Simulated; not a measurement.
# A hop: V_O in Mg₂TiO₄

An O vacancy in Mg₂TiO₄ (Imma), in a supercell of 112 atoms with charge +2. A path for an O atom between two relaxed sites was found by the nudged elastic band method with three images, the highest of which climbs to the saddle (PBEsol). Points are images; the line only guides the eye.

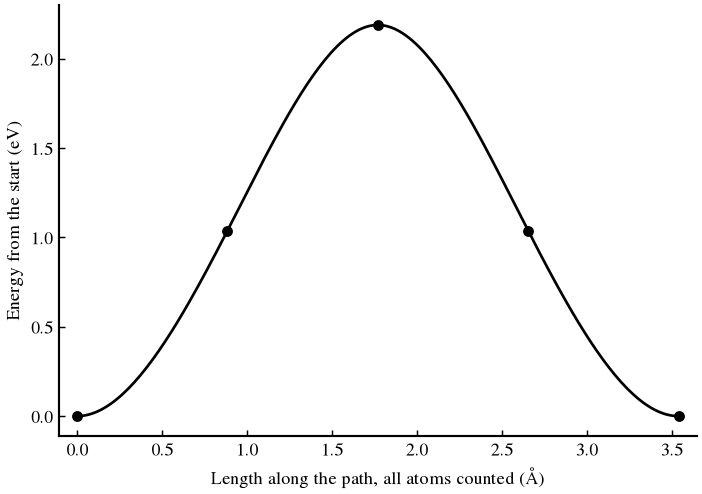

The barrier is 2.19 eV, the same both ways to within 0.01 eV. At the highest image the moving O atom is 1.83 Å from its nearest neighbour, a Mg atom, against 1.97 Å from a Ti atom at the start. With an assumed attempt frequency of 10¹³ per second, that means practically no hops at 600 K. No image-charge correction is applied; it largely cancels along a path at fixed charge. Whether Mg₂TiO₄ takes this structure at room conditions isn't tested here.

Unless a measurement is named, the values are calculated.

Run time: 21 s on 1 × NVIDIA GB200 (shared by up to 2 runs) with 32 threads of Arm Neoverse V2, shared host (nudged elastic band, PBEsol, Mg32Ti16O63, 111 atoms, charge +2, k-mesh 1×1×1, cutoff 420 eV).
